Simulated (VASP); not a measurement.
# Electron bands of SnS, by element

SnS in the cubic space group Fm3̄m, with a = 5.800 Å. Calculated in VASP with the LDA functional (a plane-wave cutoff of 350 eV and 10 × 10 × 10 k-points). The size of the dots shows how much of each state lies on each element, as shares of the weight projected on atoms.

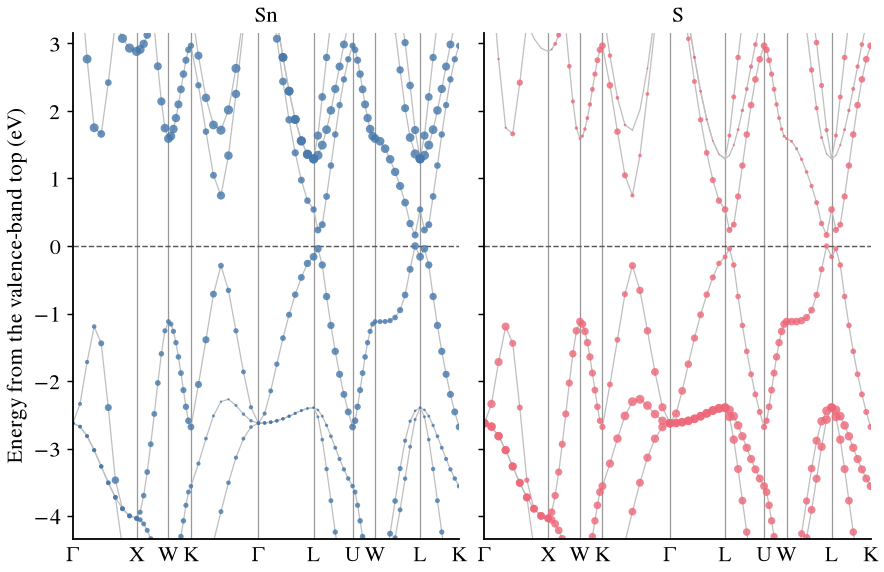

At the valence-band top, between L and W (about 11 % of the way from L), 67 % of the weight lies on Sn and 33 % on S. At the conduction-band bottom, between L and W (about 11 % of the way from L), 57 % of the weight lies on Sn and 43 % on S. Both band edges lie between L and W (about 11 % of the way from L) on this path. The smallest gap on the path, 0.16 eV, is a vertical one to within 0.01 eV. No spin–orbit coupling is included, which for Sn changes the bands noticeably.

Cost of the run (VASP, SCF and bands, LDA, SnS, 2 atoms, k-mesh 10×10×10, cutoff 350 eV): 29 s of wall time on 4 MPI ranks of AMD EPYC 7R43 (Zen 3), shared host.
